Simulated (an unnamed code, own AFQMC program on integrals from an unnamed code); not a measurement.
# NS (doublet): AFQMC on the coupled-cluster ladder at distance N1–S2 = 1.486 Å, cc-pVDZ

Aim: compute NS (doublet) with auxiliary-field quantum Monte Carlo on the same integrals as coupled cluster, and set the energies side by side.

The runs use the unnamed code, Gaussian basis, and an in-house AFQMC program on its integrals; all values are calculated; cc-pVDZ, frozen cores.

To be run: PBE (unrestricted); r2SCAN (unrestricted); PBE0 (unrestricted); B3LYP (unrestricted); wB97M-V (unrestricted); B2PLYP (unrestricted); CCSD(T) on ROHF; CCSDT(Q) on ROHF; Phaseless AFQMC, CISD trial on ROHF; Phaseless AFQMC, single-determinant trial on ROHF; Free-projection AFQMC, CISD trial on ROHF; CCSD(T) on UHF; CCSDT(Q) on UHF; Phaseless AFQMC, CISD trial on UHF; Free-projection AFQMC, CISD trial on UHF.

7 further runs of the same task are left out: 1 for a known fault of the program, 6 that didn't finish. Runs told in other sessions of the task aren't counted.

**1. What is computed**

The geometry derives from a PBE0/def2-TZVP stationary point (not a proven minimum). One bond is set to the value named and the two fragments are kept rigid.

2 atoms, charge 0, spin multiplicity 2.

Atoms are counted from 1 here; the program's logs count them from 0.

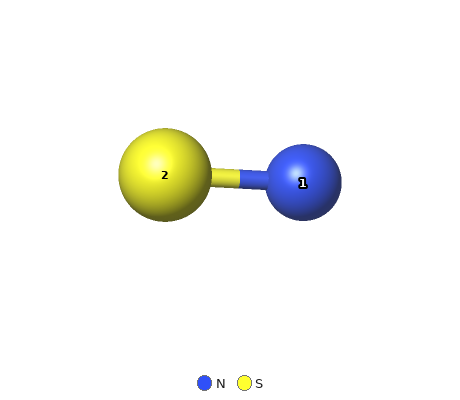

The structure; nitrogen blue, sulfur yellow; atoms are numbered from 1 in the order of the file.

Coordinates:

```xyz
2
NS
N     0.0000    0.0000    0.0000
S     0.0000    0.0000    1.4856
```

**2. PBE (unrestricted)**

Input file in.yaml:

```yaml
crystal:
  periodic: [false, false, false]
  atoms:
    - {symbol: N, position_ang: [0.000000, 0.000000, 0.000000]}
    - {symbol: S, position_ang: [0.000000, 0.000000, 1.485600]}
basis:
  gaussian: {orbitals: cc-pVDZ}
magnetization: {spin_polarized: true, initial_magnetization: 1}
hamiltonian: {xc: {name: PBE}}
output: {orbitals: {seedname: orbitals}}
```

On the command line:

```bash
> dft run in.yaml --threads 1 --pin off --events-out ev --progress --plain --max-ram 1382MiB
```

What it wrote:

```text
Functional definition: PBE
  name "PBE"
  cite "Perdew, Burke & Ernzerhof, Phys. Rev. Lett. 77, 3865 (1996) doi:10.1103/PhysRevLett.77.3865"
  parent pbe
  parameter kappa = 0.804
  parameter beta = 0.06672455060314922
  exchange = pbe_x(kappa = kappa, mu = beta*pi^2/3)
  correlation = pbe_c(beta = beta)
330 factors; integrals over basis functions are off by at most 1.0e-3 eV
mean field evaluation 1: about -12308.5955 eV, gradient 4.3e1 eV
mean field evaluation 2: about -12261.5492 eV, gradient 9.3e1 eV
mean field evaluation 4: about -12316.6776 eV, gradient 5.5e0 eV
mean field evaluation 8: about -12316.8496 eV, gradient 6.6e-2 eV
mean field evaluation 16: about -12316.8496 eV, gradient 1.8e-5 eV
mean field evaluation 32: about -12316.8496 eV, gradient 1.6e-5 eV
mean field -12316.84961854 eV, -452.6358748209 hartree, gradient 1.7e-5 eV, S^2 0.752524; 1 other end points of the search recorded, 0 dependent functions left out
reference -12316.84963525 eV, -452.6358754349 hartree; 12, 11 occupied and 20, 21 virtual orbitals, 330 factors
Total energy: -12316.84963525 eV, -452.6358754349 hartree
```

Wall time 0.9 s (1 thread of AMD EPYC 7R32 (Zen 2), shared host).

From the report: ⟨S²⟩ of the determinant 0.753 (pure doublet: 0.75).

**3. r2SCAN (unrestricted)**

Changes to in.yaml since step 2:

```diff
@@ -8,3 +8,2 @@
 magnetization: {spin_polarized: true, initial_magnetization: 1}
-hamiltonian: {xc: {name: PBE}}
-output: {orbitals: {seedname: orbitals}}
+hamiltonian: {xc: {name: r2SCAN}}
```

Launched as before.

What it wrote:

```text
Functional definition: r2SCAN
  name "r2SCAN"
  cite "Furness, Kaplan, Ning, Perdew & Sun, J. Phys. Chem. Lett. 11, 8208 (2020) doi:10.1021/acs.jpclett.0c02405"
  cite "Furness, Kaplan, Ning, Perdew & Sun, J. Phys. Chem. Lett. 11, 9248 (2020) doi:10.1021/acs.jpclett.0c03077"
  parent r2scan
  parameter k0 = 0.174
  parameter k1 = 0.065
  parameter a1 = 4.9479
  exchange = r2scan_x(k0 = k0, k1 = k1, a1 = a1)
  correlation = r2scan_c
330 factors; integrals over basis functions are off by at most 1.0e-3 eV
mean field evaluation 1: about -12314.6699 eV, gradient 3.9e1 eV
mean field evaluation 2: about -12279.8525 eV, gradient 8.2e1 eV
mean field evaluation 4: about -12321.4776 eV, gradient 2.8e0 eV
mean field evaluation 8: about -12321.5218 eV, gradient 3.8e-2 eV
mean field evaluation 16: about -12321.3800 eV, gradient 4.3e0 eV
mean field -12321.52186438 eV, -452.8075766884 hartree, gradient 7.9e-5 eV, S^2 0.754670; 1 other end points of the search recorded, 0 dependent functions left out
reference -12321.52186864 eV, -452.8075768451 hartree; 12, 11 occupied and 20, 21 virtual orbitals, 330 factors
Total energy: -12321.52186864 eV, -452.8075768451 hartree
```

Run time: 1.4 s. Hardware: 1 thread of AMD EPYC 7R32 (Zen 2), shared host.

From the report: ⟨S²⟩ of the determinant 0.755 (pure doublet: 0.75).

**4. PBE0 (unrestricted)**

Changes to in.yaml since step 3:

```diff
@@ -8,2 +8,3 @@
 magnetization: {spin_polarized: true, initial_magnetization: 1}
-hamiltonian: {xc: {name: r2SCAN}}
+hamiltonian: {xc: {name: PBE0}}
+output: {orbitals: {seedname: orbitals}}
```

Same command.

What it wrote:

```text
Functional definition: PBE0
  name "PBE0"
  cite "Adamo & Barone, J. Chem. Phys. 110, 6158 (1999) doi:10.1063/1.478522"
  cite "Perdew, Burke & Ernzerhof, Phys. Rev. Lett. 77, 3865 (1996) doi:10.1103/PhysRevLett.77.3865"
  parent pbe
  parameter a = 0.25
  parameter kappa = 0.804
  parameter beta = 0.06672455060314922
  exchange = (1 - a)*pbe_x(kappa = kappa, mu = beta*pi^2/3) + a*exact_x
  correlation = pbe_c(beta = beta)
330 factors; integrals over basis functions are off by at most 1.0e-3 eV
mean field evaluation 1: about -12312.8945 eV, gradient 3.1e1 eV
mean field evaluation 2: about -12296.1521 eV, gradient 6.2e1 eV
mean field evaluation 4: about -12317.4091 eV, gradient 1.4e0 eV
mean field evaluation 8: about -12317.5124 eV, gradient 9.7e-2 eV
mean field evaluation 16: about -12317.5127 eV, gradient 1.3e-4 eV
mean field -12317.51266843 eV, -452.6602414548 hartree, gradient 1.1e-5 eV, S^2 0.756447; 0 other end points of the search recorded, 0 dependent functions left out
reference -12317.51268093 eV, -452.6602419142 hartree; 12, 11 occupied and 20, 21 virtual orbitals, 330 factors
Total energy: -12317.51268093 eV, -452.6602419142 hartree
```

Run time: 0.72 s. Hardware: 1 thread of AMD EPYC 7R32 (Zen 2), shared host.

From the report: ⟨S²⟩ of the determinant 0.756 (pure doublet: 0.75).

**5. B3LYP (unrestricted)**

Changes to in.yaml since step 4:

```diff
@@ -8,3 +8,2 @@
 magnetization: {spin_polarized: true, initial_magnetization: 1}
-hamiltonian: {xc: {name: PBE0}}
-output: {orbitals: {seedname: orbitals}}
+hamiltonian: {xc: {name: B3LYP}}
```

Launched as before.

What it wrote:

```text
Functional definition: B3LYP
  name "B3LYP"
  cite "Stephens, Devlin, Chabalowski & Frisch, J. Phys. Chem. 98, 11623 (1994) doi:10.1021/j100096a001"
  cite "Becke, Phys. Rev. A 38, 3098 (1988) doi:10.1103/PhysRevA.38.3098"
  cite "Lee, Yang & Parr, Phys. Rev. B 37, 785 (1988) doi:10.1103/PhysRevB.37.785"
  cite "Vosko, Wilk & Nusair, Can. J. Phys. 58, 1200 (1980) doi:10.1139/p80-159"
  parameter a0 = 0.2
  parameter ax = 0.72
  parameter ac = 0.81
  exchange = (1 - a0 - ax)*slater_x + ax*b88_x + a0*exact_x
  correlation = (1 - ac)*vwn_rpa_c + ac*lyp_c
330 factors; integrals over basis functions are off by at most 1.0e-3 eV
mean field evaluation 1: about -12317.6406 eV, gradient 3.6e1 eV
mean field evaluation 2: about -12294.6172 eV, gradient 7.1e1 eV
mean field evaluation 4: about -12323.3822 eV, gradient 2.0e0 eV
mean field evaluation 8: about -12323.4776 eV, gradient 7.1e-2 eV
mean field evaluation 16: about -12323.4776 eV, gradient 6.9e-5 eV
mean field -12323.47764579 eV, -452.8794503295 hartree, gradient 6.9e-5 eV, S^2 0.755209; 0 other end points of the search recorded, 0 dependent functions left out
reference -12323.47778630 eV, -452.8794554932 hartree; 12, 11 occupied and 20, 21 virtual orbitals, 330 factors
Total energy: -12323.47778630 eV, -452.8794554932 hartree
```

It took 0.75 s on 1 thread of AMD EPYC 7R32 (Zen 2), shared host.

From the report: ⟨S²⟩ of the determinant 0.755 (pure doublet: 0.75).

**6. wB97M-V (unrestricted)**

Changes to in.yaml since step 5:

```diff
@@ -8,2 +8,3 @@
 magnetization: {spin_polarized: true, initial_magnetization: 1}
-hamiltonian: {xc: {name: B3LYP}}
+hamiltonian: {xc: {name: wB97M-V}}
+output: {orbitals: {seedname: orbitals}}
```

Launched as before.

What it wrote:

```text
Functional definition: wB97M-V
  name "wB97M-V"
  cite "Mardirossian & Head-Gordon, J. Chem. Phys. 144, 214110 (2016) doi:10.1063/1.4952647"
  cite "Becke, J. Chem. Phys. 107, 8554 (1997) doi:10.1063/1.475007"
  cite "Vydrov & Van Voorhis, J. Chem. Phys. 133, 244103 (2010) doi:10.1063/1.3521275"
  # Of w^i u^j: cxij and so on, Table III.
  parameter omega = 0.3/bohr
  parameter cx = 0.15
  parameter cx01 = 1.007
  parameter cx10 = 0.259
  parameter css00 = 0.443
  parameter css04 = -1.437
  parameter css10 = -4.535
  parameter css20 = -3.390
  parameter css43 = 4.278
  parameter cos00 = 1.000
  parameter cos10 = 1.358
  parameter cos20 = 2.924
  parameter cos21 = -8.812
  parameter cos60 = -1.390
  parameter cos61 = 9.142
  parameter b = 6.0
  parameter c = 0.01
  gx(w, u) = 1 - cx + cx01*u + cx10*w
  gss(w, u) = css00 + css04*u^4 + css10*w + css20*w^2 + css43*w^4*u^3
  gos(w, u) = cos00 + cos10*w + (cos20 + cos21*u)*w^2 + (cos60 + cos61*u)*w^6
  exchange = spin_sum(e_x_unif_sr(omega)*gx(b97_w, b97_u_x)) + cx*exact_x_sr(omega) + exact_x_lr(omega)
  correlation = spin_sum(e_c_pw_mod_same_spin*gss(b97_w, b97_u_same))
      + integral(e_c_pw_mod_opposite_spin*gos(b97_w_opposite, b97_u_opposite)) + vv10(b, c)
330 factors; integrals over basis functions are off by at most 1.0e-3 eV
81 factors; integrals over basis functions are off by at most 1.1e-5 eV
mean field evaluation 1: about -12319.9306 eV, gradient 2.1e1 eV
mean field evaluation 2: about -12317.6857 eV, gradient 3.1e1 eV
mean field evaluation 4: about -12322.0300 eV, gradient 6.3e-1 eV
mean field evaluation 8: about -12322.0909 eV, gradient 6.2e-2 eV
mean field evaluation 16: about -12322.0912 eV, gradient 7.8e-5 eV
mean field -12322.09122890 eV, -452.8285004486 hartree, gradient 7.8e-5 eV, S^2 0.755855; 0 other end points of the search recorded, 0 dependent functions left out
reference -12322.09124776 eV, -452.8285011417 hartree; 12, 11 occupied and 20, 21 virtual orbitals, 330 factors
Total energy: -12322.09124776 eV, -452.8285011417 hartree
```

Run time: 2.6 s. Hardware: 1 thread of AMD EPYC 7R32 (Zen 2), shared host.

From the report: ⟨S²⟩ of the determinant 0.756 (pure doublet: 0.75).

**7. B2PLYP (unrestricted)**

Changes to in.yaml since step 6:

```diff
@@ -8,3 +8,3 @@
 magnetization: {spin_polarized: true, initial_magnetization: 1}
-hamiltonian: {xc: {name: wB97M-V}}
-output: {orbitals: {seedname: orbitals}}
+hamiltonian: {xc: {name: B2PLYP}}
+correlation: {electrons: outside_noble_gas}
```

Same command.

What it wrote:

```text
Functional definition: B2PLYP
  name "B2PLYP"
  cite "Grimme, J. Chem. Phys. 124, 034108 (2006) doi:10.1063/1.2148954"
  cite "Becke, Phys. Rev. A 38, 3098 (1988) doi:10.1103/PhysRevA.38.3098"
  cite "Lee, Yang & Parr, Phys. Rev. B 37, 785 (1988) doi:10.1103/PhysRevB.37.785"
  parameter a = 0.53
  parameter c = 0.27
  exchange = (1 - a)*b88_x + a*exact_x
  correlation = (1 - c)*lyp_c + c*(mp2_os + mp2_ss)
330 factors; integrals over basis functions are off by at most 1.0e-3 eV
mean field evaluation 1: about -12312.5771 eV, gradient 2.3e1 eV
mean field evaluation 2: about -12312.7533 eV, gradient 2.4e1 eV
mean field evaluation 4: about -12315.4138 eV, gradient 1.6e0 eV
mean field evaluation 8: about -12315.4514 eV, gradient 1.7e-1 eV
mean field evaluation 16: about -12315.4562 eV, gradient 3.8e-3 eV
mean field evaluation 32: about -12315.1766 eV, gradient 2.0e0 eV
mean field -12315.45623122 eV, -452.5846687812 hartree, gradient 4.9e-6 eV, S^2 0.776176; 2 other end points of the search recorded, 0 dependent functions left out
6 core orbitals not correlated: weight in the atoms' cores, before any rotation towards them, 1.000 or more for the frozen orbitals, at most 0.000 for the correlated occupied ones
reference -12315.45632080 eV, -452.5846720731 hartree; 6, 5 occupied and 20, 21 virtual orbitals, 330 factors
second order -9.64006131 eV of doubles, -0.00000000 eV of singles
Total energy: -12318.05913735 eV, -452.6803238173 hartree
```

Run time: 1.2 s. Hardware: 1 thread of AMD EPYC 7R32 (Zen 2), shared host.

From the report: ⟨S²⟩ of the determinant 0.776 (pure doublet: 0.75).

**8. CCSD(T) on ROHF**

Input file in.yaml:

```yaml
crystal:
  periodic: [false, false, false]
  atoms:
    - {symbol: N, position_ang: [0.000000, 0.000000, 0.000000]}
    - {symbol: S, position_ang: [0.000000, 0.000000, 1.485600]}
basis:
  gaussian: {orbitals: cc-pVDZ}
magnetization: {spin_polarized: false, initial_magnetization: 1}
correlation: {method: ccsd_t, electrons: outside_noble_gas, hamiltonian_folder: ham}
```

Same command.

What it wrote:

```text
Functional definition: HF
  name "HF"
  cite "Fock, Z. Phys. 61, 126 (1930) doi:10.1007/BF01340294"
  parent pbe
  exchange = exact_x
  correlation = 0
330 factors; integrals over basis functions are off by at most 1.0e-3 eV
mean field evaluation 1: about -12295.7298 eV, gradient 1.8e1 eV
mean field evaluation 2: about -12295.7367 eV, gradient 1.8e1 eV
mean field evaluation 4: about -12296.8062 eV, gradient 2.2e0 eV
mean field evaluation 8: about -12296.8720 eV, gradient 3.5e-1 eV
mean field evaluation 16: about -12295.7295 eV, gradient 1.8e1 eV
mean field evaluation 32: about -12296.8760 eV, gradient 2.0e-6 eV
mean field evaluation 64: about -12296.8760 eV, gradient 3.0e-4 eV
mean field evaluation 96: about -12284.0992 eV, gradient 1.8e1 eV
mean field -12296.87597213 eV, -451.9018568539 hartree, gradient 1.6e-6 eV, S^2 0.750000; 2 other end points of the search recorded, 0 dependent functions left out
mean field evaluation 128: about -12297.2274 eV, gradient 2.0e0 eV
6 core orbitals not correlated: weight in the atoms' cores, before any rotation towards them, 1.000 or more for the frozen orbitals, at most 0.000 for the correlated occupied ones
reference -12296.87597213 eV, -451.9018568539 hartree; 6, 5 occupied and 20, 21 virtual orbitals, 330 factors
second order -7.65246086 eV of doubles, -0.12843256 eV of singles
cycle   1  -7.65604618 eV  change    1.3e-1 eV  update   1.1e-1
cycle   2  -8.00752333 eV  change   -3.5e-1 eV  update   3.5e-2
cycle   3  -8.09911593 eV  change   -9.2e-2 eV  update   2.0e-2
cycle   4  -8.10118844 eV  change   -2.1e-3 eV  update   7.1e-3
cycle   5  -8.09977281 eV  change    1.4e-3 eV  update   3.1e-3
cycle   6  -8.09892581 eV  change    8.5e-4 eV  update   1.0e-3
cycle   7  -8.09908063 eV  change   -1.5e-4 eV  update   3.9e-4
cycle   8  -8.09918750 eV  change   -1.1e-4 eV  update   1.4e-4
cycle   9  -8.09912354 eV  change    6.4e-5 eV  update   4.9e-5
cycle  10  -8.09915524 eV  change   -3.2e-5 eV  update   2.3e-5
cycle  11  -8.09915312 eV  change    2.1e-6 eV  update   1.1e-5
perturbative correction -0.36606324 eV, -0.0134525759 hartree
Total energy: -12305.34118849 eV, -452.2129478173 hartree
```

Run time: 1.1 s. Hardware: 1 thread of AMD EPYC 7R32 (Zen 2), shared host.

From the report: correlation -8.4652 eV; T1 0.030; largest double amplitude 0.14.

This run also writes the integrals to the folder ham.

**9. CCSDT(Q) on ROHF**

Changes to in.yaml since step 8:

```diff
@@ -8,2 +8,2 @@
 magnetization: {spin_polarized: false, initial_magnetization: 1}
-correlation: {method: ccsd_t, electrons: outside_noble_gas, hamiltonian_folder: ham}
+correlation: {method: ccsdt_q, electrons: outside_noble_gas}
```

Launched as before.

What it wrote:

```text
Functional definition: HF
  name "HF"
  cite "Fock, Z. Phys. 61, 126 (1930) doi:10.1007/BF01340294"
  parent pbe
  exchange = exact_x
  correlation = 0
587 factors; integrals over basis functions are off by at most 1.6e-7 eV
mean field evaluation 1: about -12295.7298 eV, gradient 1.8e1 eV
mean field evaluation 2: about -12295.7368 eV, gradient 1.8e1 eV
mean field evaluation 4: about -12296.8063 eV, gradient 2.2e0 eV
mean field evaluation 8: about -12296.8721 eV, gradient 3.5e-1 eV
mean field evaluation 16: about -12295.7295 eV, gradient 1.8e1 eV
mean field evaluation 32: about -12296.8761 eV, gradient 2.0e-6 eV
mean field evaluation 64: about -12296.8761 eV, gradient 3.0e-4 eV
mean field evaluation 96: about -12284.0992 eV, gradient 1.8e1 eV
mean field -12296.87605111 eV, -451.9018597564 hartree, gradient 1.6e-6 eV, S^2 0.750000; 2 other end points of the search recorded, 0 dependent functions left out
mean field evaluation 128: about -12297.2274 eV, gradient 2.0e0 eV
6 core orbitals not correlated: weight in the atoms' cores, before any rotation towards them, 1.000 or more for the frozen orbitals, at most 0.000 for the correlated occupied ones
reference -12296.87605111 eV, -451.9018597564 hartree; 6, 5 occupied and 20, 21 virtual orbitals, 587 factors
second order -7.65248121 eV of doubles, -0.12843271 eV of singles
cycle   1  -7.65605617 eV  change    1.3e-1 eV  update   1.2e-1
cycle   2  -8.18141828 eV  change   -5.3e-1 eV  update   6.5e-2
cycle   3  -8.48692894 eV  change   -3.1e-1 eV  update   2.7e-2
cycle   4  -8.49224859 eV  change   -5.3e-3 eV  update   1.1e-2
cycle   5  -8.47243337 eV  change    2.0e-2 eV  update   5.7e-3
cycle   6  -8.47816239 eV  change   -5.7e-3 eV  update   2.0e-3
cycle   7  -8.47815725 eV  change    5.1e-6 eV  update   1.2e-3
cycle   8  -8.47748974 eV  change    6.7e-4 eV  update   7.5e-4
cycle   9  -8.47819290 eV  change   -7.0e-4 eV  update   4.8e-4
cycle  10  -8.47787914 eV  change    3.1e-4 eV  update   2.5e-4
cycle  11  -8.47828345 eV  change   -4.0e-4 eV  update   1.2e-4
cycle  12  -8.47835862 eV  change   -7.5e-5 eV  update   4.6e-5
cycle  13  -8.47838308 eV  change   -2.4e-5 eV  update   2.6e-5
cycle  14  -8.47837260 eV  change    1.0e-5 eV  update   1.5e-5
cycle  15  -8.47837688 eV  change   -4.3e-6 eV  update   8.7e-6
cycle  16  -8.47837377 eV  change    3.1e-6 eV  update   4.2e-6
cycle  17  -8.47837815 eV  change   -4.4e-6 eV  update   1.5e-6
cycle  18  -8.47837912 eV  change   -9.7e-7 eV  update   7.2e-7
perturbative correction -0.04145390 eV, -0.0015234025 hartree
Total energy: -12305.39588413 eV, -452.2149578448 hartree
```

Wall time 8.5 s (1 thread of AMD EPYC 7R32 (Zen 2), shared host).

From the report: correlation -8.5198 eV; T1 0.028; largest double amplitude 0.16.

**10. Phaseless AFQMC, CISD trial on ROHF**

It reads the integrals that the CCSD(T) run on this determinant wrote.

On the command line:

```bash
> afqmc ham --method phaseless --trial cisd --walkers 60 --populations 1 --least-time 40 --time-step 0.005 --steps-per-block 50 --equilibration-blocks 28 --max-blocks 300 --target-error 0.0004 --factor-cut 1e-05 --start spin_pure --seed 3955 --release-times 0.24,0.51,0.99,1.62,2.4 --release-step 0.03 --release-every 4 --taylor-order 6
```

What it wrote:

```text
orbitals 26  electrons 6 5  factors 185 of 330
reference energy -451.90185685 Eh
CCSD correlation -0.29763821 Eh in 11 cycles, weight of the determinant in the CISD state 0.8624
energy of the start -452.199495 Eh
 block  time / (1/Eh)  mean weight  energy / Eh
     1     0.250  1.0001  -452.196015
     2     0.500  1.0001  -452.197876
     3     0.750  0.9989  -452.201013
     4     1.000  0.9983  -452.200064
     5     1.250  0.9989  -452.199682
     6     1.500  1.0033  -452.202632
     7     1.750  0.9999  -452.211405
     8     2.000  1.0028  -452.214711
     9     2.250  1.0000  -452.209232
    10     2.500  0.9997  -452.209103
    17     4.250  0.9989  -452.211322
    25     6.250  1.0020  -452.214914
    33     8.250  0.9993  -452.219058
    41    10.250  0.9998  -452.206069
    49    12.250  1.0035  -452.208470
    57    14.250  1.0017  -452.226096
    65    16.250  0.9995  -452.206136
    73    18.250  0.9974  -452.203603
    81    20.250  1.0029  -452.209488
    89    22.250  0.9984  -452.236771
    97    24.250  0.9959  -452.212096
   105    26.250  1.0014  -452.201525
   113    28.250  0.9980  -452.202677
   121    30.250  0.9981  -452.201250
   129    32.250  1.0002  -452.211518
   137    34.250  0.9996  -452.209312
   145    36.250  1.0036  -452.206985
   153    38.250  1.0002  -452.210005
   161    40.250  1.0020  -452.207540
   169    42.250  0.9989  -452.210501
   177    44.250  1.0013  -452.209558
   185    46.250  0.9984  -452.229905
   193    48.250  1.0001  -452.206227
   201    50.250  1.0019  -452.218836
   209    52.250  1.0005  -452.222736
   217    54.250  1.0005  -452.205894
   225    56.250  1.0005  -452.208582
   233    58.250  0.9985  -452.206950
   241    60.250  1.0001  -452.214076
   249    62.250  0.9993  -452.218857
   257    64.250  1.0010  -452.204954
   265    66.250  0.9997  -452.207559
   273    68.250  0.9993  -452.213891
   281    70.250  1.0034  -452.237508
   289    72.250  1.0001  -452.210278
   297    74.250  1.0028  -452.211065
   305    76.250  1.0021  -452.213429
   313    78.250  1.0011  -452.212916
   321    80.250  0.9993  -452.212273
blocks merged  error / Eh  count
     1  0.000548  300
     2  0.000666  150
     4  0.000825  75
     8  0.000946  37
    16  0.000933  18
    32  0.001097  9
released: time / (1/Eh)  energy / Eh  error  mean overlap
  0.24  -452.214191  0.000912  0.9979
  0.51  -452.214601  0.000765  0.9916
  0.99  -452.215868  0.000888  0.9752
  1.62  -452.215965  0.001096  0.9698
  2.40  -452.216511  0.001278  0.9530
energy -452.213463 +/- 0.000946 Eh
```

Energy -12305.3552 ± 0.0258 eV. Caveats: constraint bias not in the error; error above the target.

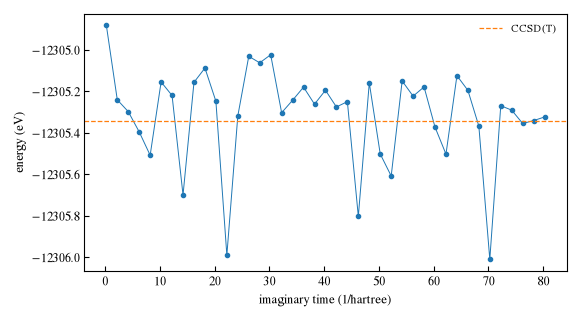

Block energies along the walk.

(Part 1 of 2 ends here.)
